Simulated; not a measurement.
# HgF2: single-point calculation

- system: HgF2 (Fm-3m, 3 atoms in the cell)
- method: DFT PBEsol, scalar-relativistic, plane waves, PAW, no spin polarisation

The structure derives from an entry of the Crystallography Open Database. It belongs to a series of runs on one base structure; here: band edges and mean potential of the bulk.

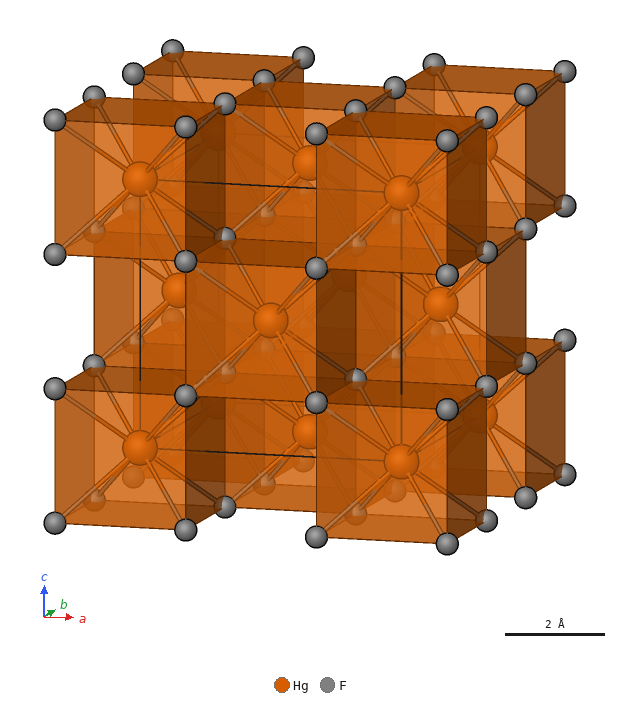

*The structure as given in the input (polyhedral view of the cell 4 times as large as that of the calculation, set on its symmetry axes, seen slightly off an axis; polyhedra are completed across the faces of the cell).*

Input file
```yaml
crystal:
  lattice:
    - [0.0, 2.7693791863, 2.7693791863]
    - [2.7693791863, 0.0, 2.7693791863]
    - [2.7693791863, 2.7693791863, 0.0]
  atoms:
    - { symbol: Hg, position: [0.0, 0.0, 0.0] }
    - { symbol: F, position: [0.25, 0.25, 0.25] }
    - { symbol: F, position: [0.75, 0.75, 0.75] }
basis:
  ecutwfc: 420
kpoints:
  mp_grid: { grid: [8, 8, 8] }
  band_path: { path: [VBM, CBM], npoints: 2 }
hamiltonian:
  xc: pbesol
scf:
  occupations: { method: gaussian, width: 0.02 }
output:
  forces: true
  stress: true
  eigenvalues: true
```

Run on 2 threads of an Arm (aarch64) CPU, shared host.

Launch command:
```bash
dft run input.yaml --threads 2 --pin off --max-ram 6144MiB --backend cpu --events-out ev --progress --plain --runs-dir out
```

The program's output
```
Engine: dft, aarch64-unknown-linux-gnu
Pseudopotentials: kind: paw
Pseudopotential: Hg, paw, valence charge 20, recommended cutoff 420 eV (normal), Hg.paw
Pseudopotential: F, paw, valence charge 7, recommended cutoff 420 eV (normal), F.paw
Functional definition: PBEsol
  exchange = pbesol_x
  correlation = pbesol_c
Crystal: 3 atoms, lattice volume = 42.479 Å³
Basis set: ecut = 420 eV, 869 PW (Γ), exchange–correlation on 54×54×54 points (8 copies of the dense FFT grid, shifted against one another)
Bands: 21, of which v1, the nominal top of the filled ones, is band 17 counted from 1 (16 counted from 0)
Symmetry: 48 space group operations
Space group: Fm-3m (ITA 225), of the structure as read, at distance tolerance 3.5e-5 Å
k-points: 29 of 512
Non-local potential: Hg, projectors of the file, l = 0: 3, l = 1: 2, l = 2: 2, l = 3: 1
Non-local potential: F, projectors of the file, l = 0: 2, l = 1: 2, l = 2: 1
PAW form: soft (Blöchl's): semilocal exchange-correlation on the pseudo side does not see the compensation charge
PAW frozen core: Hg, regenerated for the run's functional, and the local potential with it (the file was generated under x = pbe(κ = 0.804, μ = 0.2195149727645171), c = pbe(β = 0.06672455060314922))
PAW frozen core: F, regenerated for the run's functional, and the local potential with it (the file was generated under x = pbe(κ = 0.804, μ = 0.2195149727645171), c = pbe(β = 0.06672455060314922))
PAW one-centre angular grid: Hg, 590 points (default); XC on 64 Gauss nodes
PAW one-centre angular grid: F, 110 points (default); XC on 64 Gauss nodes
Initial density: superposition of atomic densities (neutral atoms: chi_scale 0, normalization atom), corrected by the library's trained network
Initial wavefunctions: pseudopotential atomic-orbital guess
Functional: x = pbesol(κ = 0.804, μ = 0.12345679012345678), c = pbesol(β = 0.046)
SCF iter   1: F=—  HF=-15267.543374 eV  |F-HF|=—  |Δ(HF+E_count)|=         —  Δρ=1.65e-2  dr2=7.56e-2  ethr=1.77e-3  ⟨swp⟩=5.1  Hψ=2576  notcnv=0
preconditioner: auto → none  [insulator: Δε(μ)=0.672 eV  Ē_g=14.788 eV  σ=0.020 eV  W_gap=1.00  n_scr=14 (ndim 8)  ℏωp=29.1 eV  f_vac=0.138  D(μ)=0.00/eV (n_scr^D=0)  ε∞_Penn≈4.9]
SCF iter   2: F=—  HF=-15267.531267 eV  |F-HF|=—  |Δ(HF+E_count)|=   1.21e-2  Δρ=9.79e-3  dr2=2.68e-2  ethr=2.22e-4  ⟨swp⟩=2.0  Hψ=1334  notcnv=0
SCF iter   3: F=—  HF=-15267.523756 eV  |F-HF|=—  |Δ(HF+E_count)|=   7.51e-3  Δρ=8.98e-4  dr2=1.91e-4  ethr=7.87e-5  ⟨swp⟩=2.1  Hψ=1071  notcnv=0
SCF iter   4: F=—  HF=-15267.523758 eV  |F-HF|=—  |Δ(HF+E_count)|=   2.30e-6  Δρ=3.49e-4  dr2=1.70e-5  ethr=5.62e-7  ⟨swp⟩=2.5  Hψ=993  notcnv=0
SCF iter   5: F=—  HF=-15267.523738 eV  |F-HF|=—  |Δ(HF+E_count)|=   2.07e-5  Δρ=2.15e-5  dr2=1.05e-7  ethr=5.01e-8  ⟨swp⟩=2.6  Hψ=1120  notcnv=0
SCF iter   6: F=-15267.523738 eV  HF=-15267.523738 eV  |F-HF|=3.31e-9  |Δ(HF+E_count)|=   6.72e-8  Δρ=4.29e-6  dr2=3.12e-9  ethr=2.94e-10  ⟨swp⟩=5.0  Hψ=2373  notcnv=0
SCF 1 converged in 6 iterations: F = -15267.523738 eV  dr2 = 3.12e-9
  greatest PAW one-centre occupation: 1.000 electrons in one spin orbital (limit 2), on the Hg atom at site 0 (counted from 0), in its partial waves of l = 0
NSCF: frozen V_eff on 16 k-points
NSCF: frozen V_eff on 14 k-points
NSCF: frozen V_eff on 2 k-points
NSCF: frozen V_eff on 2 k-points
NSCF: frozen V_eff on 2 k-points
NSCF: frozen V_eff on 2 k-points
NSCF: frozen V_eff on 2 k-points
NSCF: frozen V_eff on 3 k-points
SCF converged after 6 iterations
Free energy (F): -15267.523738 eV
Harris-Foulkes:  -15267.523738 eV  (|F-HF|=3.31e-9)
Internal energy: -15267.523738 eV  (E = F + TS)
E sigma→0 (E₀):  -15267.523738 eV
Fermi energy:    7.255630 eV
--- Per-component energies (eV) ---
  E_band       = -489.149452
  E_kinetic    = 1011.185798
  E_local      = -3817.913541  (includes V_loc(G=0)·N_el)
  E_nonlocal   = 229.013828
  E_hartree    = 1560.833936
  E_xc         = -372.563844
  E_vxc        = -459.766293  (∫ρ·V_xc dr)
  E_paw        = -10187.906048  (= ΣΔE_a)
  E_vpaw       = -573.339914  (= ΣTr[D̂ρ^β])
  E_aug_tail   = 0.004993  (compensation charges beyond the density's cutoff)
  E_ewald      = -3690.592397
  E_core_change = 0.413537  (= ΣΔE_core)
  E_smearing   = -0.000000  (= −TS)
  E_closure    = 0.000000  (closes the sum)
  Σ components = -15267.523738   (vs F -15267.523738, Δ=0.00e0)
--- Forces (eV/Å), atoms counted from 1 ---
  atom   1  Hg    -0.00000000     0.00000000     0.00000000
  atom   2  F      0.00000000    -0.00000000     0.00000000
  atom   3  F     -0.00000000     0.00000000     0.00000000
  max |Σ_I F_I| component: 4.63e-18 eV/Å
--- Stress (GPa, compression-positive) ---
        0.008935       0.000000       0.000000
       -0.000000       0.008935      -0.000000
       -0.000000      -0.000000       0.008935
  P = ⅓ Tr σ = 0.0089 GPa (0.089 kbar)
--- Band table (eV; the first three rows and the last of 29) ---
  k-point 0: bands = ["-104.4175", "-52.8938", "-52.8938", "-52.8938", "-14.1713", "-13.2283", "1.6535", "1.6535", "1.6535", "3.5758", "3.5758", "5.3397", "5.3397", "5.3397", "6.8560", "6.8560", "6.8560", "7.6548", "18.5189", "18.5189", "18.5189"]
  k-point 1: bands = ["-104.4175", "-52.8942", "-52.8939", "-52.8939", "-14.1262", "-13.2651", "1.7257", "1.7257", "1.8408", "3.5268", "3.5268", "4.7912", "5.3135", "5.3135", "6.6319", "6.8117", "6.8117", "8.3590", "17.5936", "18.7282", "18.7282"]
  k-point 2: bands = ["-104.4174", "-52.8950", "-52.8940", "-52.8940", "-14.0052", "-13.3642", "1.8992", "1.8992", "2.3653", "3.4670", "3.4670", "3.9766", "5.1489", "5.1489", "5.9656", "6.7497", "6.7497", "9.6631", "16.3049", "19.2594", "19.2594"]
  k-point 28: bands = ["-104.4174", "-52.8954", "-52.8954", "-52.8947", "-13.6455", "-13.6455", "2.1370", "2.2742", "3.0286", "3.1214", "3.1214", "3.8969", "4.6837", "5.3120", "5.3120", "5.6707", "6.7076", "12.0649", "17.3680", "17.3680", "17.5648"]
```

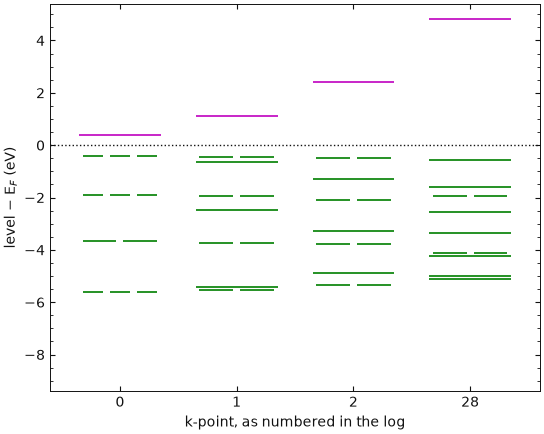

*Kohn–Sham levels near the Fermi level (dotted) at the few k-points that the log prints; levels within 0.02 eV of each other stand side by side.*

Among these points the highest filled and lowest empty levels are 0.80 eV apart, which is the gap on the mesh.

Key numbers

```json
{"quantity": "outcome", "value": "converged"}
{"quantity": "space group (tolerance 0.01 Å)", "value": "Fm-3m (225)"}
{"quantity": "electrons treated", "value": "34"}
{"quantity": "free energy", "value": "−15267.5237 eV"}
{"quantity": "Fermi energy", "value": "7.256 eV"}
{"quantity": "gap on the k-point mesh", "value": "0.80 eV"}
{"quantity": "gap on the band path", "value": "0.80 eV"}
{"quantity": "pressure", "value": "0.01 GPa"}
{"quantity": "largest force (length of the vector)", "value": "under 0.001 eV/Å"}
{"quantity": "wall time", "value": "1.6 s (CPU time 2.9 s)"}
{"quantity": "peak memory", "value": "0.3 GiB"}
```

Remarks

Spin–orbit coupling is left out, which matters for Hg.
